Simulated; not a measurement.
# A failed many-body run on Sr2GaSbO6 (I4/m)

A first try at the G0W0 gap of Sr2GaSbO6 (I4/m), what the program said, and an input that works.

Calculated with an electronic-structure code; G0W0 on LDA, plane waves, PAW; PAW set soft_1.

## 1. The starting structure

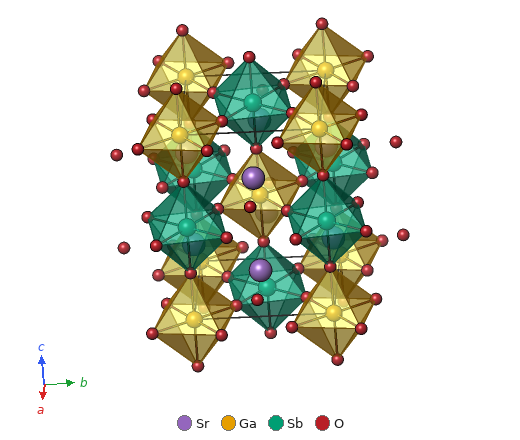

The cell as given, slightly off an axis (strontium purple, gallium orange, antimony teal, oxygen red). This picture shows the conventional cell, with its axes. Some periodic images of atoms are drawn too.

The cell and positions are those that the Materials Project relaxed with its own functionals (PBE, PBE+U or r2SCAN), kept fixed. Spin-orbit coupling is left out unless a step names it.

## 2. First try

input.yaml

```yaml
crystal:
  lattice:
    - [-2.797294, 2.797294, 4.052986]
    - [2.797294, -2.797294, 4.052986]
    - [2.797294, 2.797294, -4.052986]
  atoms:
    - { symbol: Sr, position: [0.75, 0.25, 0.5] }
    - { symbol: Sr, position: [0.25, 0.75, 0.5] }
    - { symbol: Ga, position: [0.0, 0.0, 0.0] }
    - { symbol: Sb, position: [0.5, 0.5, 0.0] }
    - { symbol: O, position: [0.791948, 0.708613, 0.500561] }
    - { symbol: O, position: [0.291387, 0.791948, 0.083335] }
    - { symbol: O, position: [0.708613, 0.208052, 0.916665] }
    - { symbol: O, position: [0.208052, 0.291387, 0.499439] }
    - { symbol: O, position: [0.747908, 0.747908, 0.0] }
    - { symbol: O, position: [0.252092, 0.252092, 0.0] }
kpoints:
  mp_grid: { grid: [4, 4, 4] }
hamiltonian:
  xc: lda
  pseudopotentials: { kind: paw, paw: { folder: soft_1 }, xc_functional: pbe }
scf:
  occupations: { method: fixed }
gw:
  n_empty_bands: 4
  ecut_chi: 40
  qp_bands: [v3, c3]
  qp_kpoints: band_edges
  screening: { model: contour_deformation }
```

On the command line:

```sh
$ dft run input.yaml --threads 24 --pin off --max-ram 82944MiB --backend cuda --events-out ev --progress --plain --runs-dir out --devices 1 --max-vram 78GiB
```

Numbers of over 12 decimals in the logs are rounded to 6 here.

The program printed:

```text
GPUs: using 1 of 1 available (devices: 1).
Engine: dft, aarch64-unknown-linux-gnu
Pseudopotentials: kind: paw
Pseudopotential: Sr, paw, valence charge 10, recommended cutoff 420 eV (normal), soft_1/Sr.paw
Pseudopotential: Ga, paw, valence charge 13, recommended cutoff 420 eV (normal), soft_1/Ga.paw
Pseudopotential: Sb, paw, valence charge 15, recommended cutoff 420 eV (normal), soft_1/Sb.paw
Pseudopotential: O, paw, valence charge 6, recommended cutoff 420 eV (normal), soft_1/O.paw
Functional definition: SPW92
  exchange = slater_x
  correlation = pw_c
[...]
Crystal: 10 atoms, lattice volume = 126.856 Å³
Basis set: ecut = 420 eV, 2469 PW (Γ)
Bands: 52, of which v1, the nominal top of the filled ones, is band 42 counted from 1 (41 counted from 0)
Symmetry: 8 space group operations
Space group: I4/m (ITA 87), of the structure as read, at distance tolerance 5.0e-5 Å
k-points: 14 of 64
Non-local potential: Sr, projectors of the file, l = 0: 3, l = 1: 2, l = 2: 2
Non-local potential: Ga, projectors of the file, l = 0: 2, l = 1: 2, l = 2: 3, l = 3: 1
Non-local potential: Sb, projectors of the file, l = 0: 2, l = 1: 2, l = 2: 2, l = 3: 1
Non-local potential: O, projectors of the file, l = 0: 2, l = 1: 2, l = 2: 1
PAW form: soft (Blöchl's): semilocal exchange-correlation on the pseudo side does not see the compensation charge
PAW frozen core: Sr, regenerated for the run's functional, and the local potential with it (the file was generated under x = pbe(κ = 0.804, μ = 0.219515), c = pbe(β = 0.066725))
PAW frozen core: Ga, regenerated for the run's functional, and the local potential with it (the file was generated under x = pbe(κ = 0.804, μ = 0.219515), c = pbe(β = 0.066725))
PAW frozen core: Sb, regenerated for the run's functional, and the local potential with it (the file was generated under x = pbe(κ = 0.804, μ = 0.219515), c = pbe(β = 0.066725))
PAW frozen core: O, regenerated for the run's functional, and the local potential with it (the file was generated under x = pbe(κ = 0.804, μ = 0.219515), c = pbe(β = 0.066725))
PAW one-centre angular grid: Sr, 110 points (default); XC on 64 Gauss nodes
PAW one-centre angular grid: Ga, 590 points (default); XC on 64 Gauss nodes
PAW one-centre angular grid: Sb, 590 points (default); XC on 64 Gauss nodes
[...]
Initial density: superposition of atomic densities (chi_scale 0.1, normalization cell, long waves kept (reshape's long-wave potential 0.00 eV rms))
Initial wavefunctions: pseudopotential atomic-orbital guess
[...]
Functional: x = slater, c = lda
SCF iter   1: F=—  HF=-20273.840099 eV  |F-HF|=—  |Δ(HF+E_count)|=         —  Δρ=7.37e-2  dr2=6.78e0  ethr=3.10e-3  ⟨swp⟩=6.8  Hψ=3035  notcnv=0  defer=95
preconditioner: auto → Resta (q_TF=auto, 2.547 Å⁻¹)  ε∞=3.8  [insulator: Δε(μ)=1.894 eV  Ē_g=17.542 eV  n_scr=26 (ndim 8)  ℏωp=29.5 eV  f_vac=0.000  ε∞_Penn≈3.8]
SCF iter   2: F=—  HF=-20271.965032 eV  |F-HF|=—  |Δ(HF+E_count)|=    1.88e0  Δρ=3.64e-2  dr2=1.92e0  ethr=3.10e-3  ⟨swp⟩=3.4  Hψ=1386  notcnv=0  defer=89
SCF iter   3: F=—  HF=-20271.309060 eV  |F-HF|=—  |Δ(HF+E_count)|=   6.56e-1  Δρ=1.83e-2  dr2=3.13e-1  ethr=2.28e-3  ⟨swp⟩=3.6  Hψ=1513  notcnv=0  defer=105
SCF iter   4: F=—  HF=-20271.197216 eV  |F-HF|=—  |Δ(HF+E_count)|=   1.12e-1  Δρ=4.45e-3  dr2=1.81e-2  ethr=3.73e-4  ⟨swp⟩=3.1  Hψ=1284  notcnv=0  defer=110
SCF iter   5: F=—  HF=-20271.194879 eV  |F-HF|=—  |Δ(HF+E_count)|=   2.34e-3  Δρ=1.99e-3  dr2=3.78e-3  ethr=2.15e-5  ⟨swp⟩=2.9  Hψ=1310  notcnv=0  defer=112
SCF iter   6: F=—  HF=-20271.193790 eV  |F-HF|=—  |Δ(HF+E_count)|=   1.09e-3  Δρ=5.85e-4  dr2=3.46e-4  ethr=4.50e-6  ⟨swp⟩=2.1  Hψ=1173  notcnv=0  defer=112
[...]
SCF iter   8: F=—  HF=-20271.193742 eV  |F-HF|=—  |Δ(HF+E_count)|=   6.27e-6  Δρ=5.78e-5  dr2=3.22e-6  ethr=3.14e-8  ⟨swp⟩=2.0  Hψ=1183  notcnv=0  defer=108
SCF iter   9: F=—  HF=-20271.193743 eV  |F-HF|=—  |Δ(HF+E_count)|=   6.81e-7  Δρ=1.72e-5  dr2=2.85e-7  ethr=3.83e-9  ⟨swp⟩=2.1  Hψ=1112  notcnv=0  defer=108
[...]
SCF 1 converged in 10 iterations: F = -20271.193743 eV  dr2 = 1.43e-8
[...]
SCF converged after 10 iterations
[...]
4    43     12.9408   -15.9887    -2.3446   -21.2832  0.7738    16.0357    15.8907  root ?
     4    44     14.7095   -13.5331    -2.4746   -19.5893  0.7811    18.2515    18.2912  root
     4    45     16.1164    -8.3248    -1.7909   -14.3004  0.8489    20.2126    20.3011  root ?
     5    40      8.1466   -25.6632     4.4882   -20.2180  0.6907     7.1237     7.1897  root
     5    41      8.2340   -25.6600     4.4156   -20.2861  0.6968     7.2135     7.2756  root
     5    42      8.7455   -26.0936     4.3670   -20.6947  0.7133     7.6499     7.7137  root
     5    43     12.9549   -16.0470    -2.3456   -21.3360  0.7733    16.0424    15.8982  root ?
     5    44     14.6634   -13.3618    -2.4641   -19.4102  0.7826    18.2064    18.2476  root
     5    45     16.0749    -8.5308    -1.8137   -14.5012  0.8465    20.1481    20.2317  root ?
     6    40      8.3764   -25.8732     4.2958   -20.6179  0.7083     7.3623     7.4170  root
     6    41      8.4450   -25.8011     4.4047   -20.3788  0.7071     7.3630     7.4274  root
     6    42      8.5484   -25.9379     4.3019   -20.6733  0.7099     7.5288     7.5858  root
     6    43     12.7183   -15.5479    -2.3243   -20.8472  0.7781    15.8468    15.6933  root ?
     6    44     13.7137   -13.2473    -2.4218   -18.9314  0.8044    17.0956    16.9760  root ?
     6    45     15.9987    -8.1308    -1.7181   -14.1464  0.8558    20.1912    20.2962  root ?
     7    40      8.2928   -25.5438     4.3812   -20.2195  0.6998     7.2908     7.3497  root
     7    41      8.4531   -25.7035     4.4265   -20.2589  0.7044     7.3707     7.4349  root
     7    42      8.5541   -26.0204     4.3447   -20.6821  0.7095     7.4995     7.5606  root
     7    43     12.4715   -15.7976    -2.2211   -20.8352  0.7898    15.4945    15.2880  root ?
     7    44     14.6611   -13.5531    -2.4486   -19.5903  0.7764    18.1676    18.2497  root
     7    45     15.6397    -7.4190    -2.0066   -13.2766  0.8468    19.5140    19.4907  root
     8    40      8.0365   -25.9606     4.3210   -20.7457  0.6970     7.0865     7.1426  root
[...]
8    45     16.5045    -9.1862    -1.7642   -15.2588  0.8427    20.6705    20.8129  root ?
[...]
9    43     11.6609   -16.3059    -1.8905   -20.7190  0.7909    14.3700    14.1834  root ?
     9    44     15.0142    -7.3498    -2.1705   -12.9767  0.8407    18.5827    18.4706  root ?
[...]
10    43     13.0695   -16.2224    -2.3615   -21.5417  0.7704    16.1599    16.0274  root ?
[...]
11    43     12.4360   -15.6845    -2.1976   -20.7551  0.7890    15.4742    15.3090  root ?
[...]
12    44     14.9329   -13.9410    -2.6122   -20.1349  0.7761    18.4991    18.5146  root
    12    45     16.2365    -8.5493    -1.8175   -14.5367  0.8471    20.3161    20.4065  root
    13    40      8.1095   -25.4937     4.4491   -20.1399  0.6908     7.1440     7.2048  root
    13    41      8.1095   -25.4937     4.4491   -20.1399  0.6908     7.1440     7.2048  root
    13    42      8.9026   -26.3537     4.3291   -21.0659  0.7095     7.8913     7.9438  root
    13    43     13.4382   -16.7043    -2.4646   -22.1778  0.7620    16.5521    16.4470  root ?
    13    44     15.7790    -8.4941    -2.1858   -14.2535  0.8299    19.4526    19.3525  root ?
    13    45     15.8672    -8.8554    -1.8853   -14.6548  0.8509    19.8366    19.7813  root ?
```

Run time: 2.8 s. Hardware: 1 × NVIDIA GB200 (shared by 2 runs) with 24 threads of Arm Neoverse V2, shared host; peak memory 1.1 GiB.

**What went wrong?**

The run ended normally, though the input holds a fault or crude settings.

The fault: four empty bands in G0W0. The sums over empty states are cut off almost at the gap, so screening and correlation are far from complete.

It printed a gap of 4.22 eV, which is an artefact of the settings.

## 3. A better input

Now the one-shot GW correction: screening in the RPA, then the self-energy of the levels asked for. This step takes PAW set soft_1 files.

input.yaml, as its differences from that of step 2:

```diff
@@ -24,4 +24,4 @@
 gw:
-  n_empty_bands: 4
-  ecut_chi: 40
+  n_empty_bands: 270
+  ecut_chi: 96
   qp_bands: [v3, c3]
```

The program printed:

```text
GPUs: using 1 of 1 available (devices: 1).
[...]
Crystal: 10 atoms, lattice volume = 126.856 Å³
Basis set: ecut = 420 eV, 2469 PW (Γ)
Bands: 52, of which v1, the nominal top of the filled ones, is band 42 counted from 1 (41 counted from 0)
Symmetry: 8 space group operations
[...]
k-points: 14 of 64
[...]
SCF iter   1: F=—  HF=-20273.840099 eV  |F-HF|=—  |Δ(HF+E_count)|=         —  Δρ=7.37e-2  dr2=6.78e0  ethr=3.10e-3  ⟨swp⟩=6.8  Hψ=3035  notcnv=0  defer=95
[...]
SCF iter   6: F=—  HF=-20271.193790 eV  |F-HF|=—  |Δ(HF+E_count)|=   1.09e-3  Δρ=5.85e-4  dr2=3.46e-4  ethr=4.50e-6  ⟨swp⟩=2.1  Hψ=1173  notcnv=0  defer=112
[...]
SCF iter   8: F=—  HF=-20271.193742 eV  |F-HF|=—  |Δ(HF+E_count)|=   6.27e-6  Δρ=5.78e-5  dr2=3.22e-6  ethr=3.14e-8  ⟨swp⟩=2.0  Hψ=1183  notcnv=0  defer=108
[...]
SCF 1 converged in 10 iterations: F = -20271.193743 eV  dr2 = 1.43e-8
[...]
SCF converged after 10 iterations
[...]
4    43     12.9408   -15.9887    -3.7700   -21.2832  0.7823    14.5070    14.4652  root
     4    44     14.7095   -13.5331    -4.4996   -19.5893  0.7838    16.3037    16.2661  root
     4    45     16.1164    -8.3248    -4.5656   -14.3004  0.8113    17.5662    17.5265  root
     5    40      8.1466   -25.6632     4.9601   -20.2180  0.7367     7.6551     7.6617  root
     5    41      8.2340   -25.6600     4.8978   -20.2861  0.7395     7.7518     7.7579  root
     5    42      8.7455   -26.0936     4.9403   -20.6947  0.7455     8.2826     8.2870  root
     5    43     12.9549   -16.0470    -3.7639   -21.3360  0.7821    14.5220    14.4798  root
     5    44     14.6634   -13.3618    -4.5008   -19.4102  0.7852    16.2478    16.2109  root
[...]
13    42      8.9026   -26.3537     4.8817   -21.0659  0.7432     8.4929     8.4965  root
    13    43     13.4382   -16.7043    -3.8828   -22.1778  0.7748    15.0819    15.0289  root
    13    44     15.7790    -8.4941    -4.3486   -14.2535  0.8105    17.2288    17.1897  root
    13    45     15.8672    -8.8554    -4.4200   -14.6548  0.8113    17.2826    17.2465  root
```

Run time: 6.8 s. Hardware: 1 × NVIDIA GB200 (shared by 2 runs) with 24 threads; peak memory 1.4 GiB.

Numbers from this step:

- bands summed: 312
- RPA ε∞ on this mesh (eigenvalues): 4.706, 4.718, 4.718
- plane waves in the screening matrix: 275
- q-points in the mesh: 64
- G0W0 gap on the mesh: 2.703 eV
- k of the valence top: -0.5, -0.5, -0.5
- k of the conduction bottom: 0, 0, 0
- starting gap on the mesh: 1.208 eV
- Z at the valence top: 0.7432
- Z at the conduction bottom: 0.7958
- least direct G0W0 gap on the computed points: 2.707 eV

The gap on the mesh goes from 1.21 eV to 2.70 eV, a correction of +1.50 eV, though a band edge has moved to another state.

## 4. Results

- first try: converged after 2.8 s
- better run: G0W0 gap on the mesh 2.70 eV (4×4×4 mesh, 270 empty bands, screening to 96 eV, PAW set soft_1 files)

The second run differs in: empty bands and screening cutoff (eV). Bands and cutoff are finite, so the gap is not at the basis limit. The miss can reach some tenths of an eV and take either sign; the mesh is an error of its own. The many-body steps are scalar-relativistic: spin-orbit coupling is not in them.

[Paths, hosts, dates, memory and timing lines, banners, echoed tables and standing remarks are left out of the program output.]

[Logs are printed without paths, hosts, clocks, repeated set-up lines and the standing remarks that a program may print on its own settings, such as how far it seeks lower states.]

[Runs of the session that timed out or met a known fault of the program may be left out.]

[Cells called generated may have been cut or substituted from an entry of the Crystallography Open Database or the Materials Project.]

[Hosts, paths, dates, database ids (printed as entryN), source tags and the programs' standing remarks are cut or masked in the printed files.]
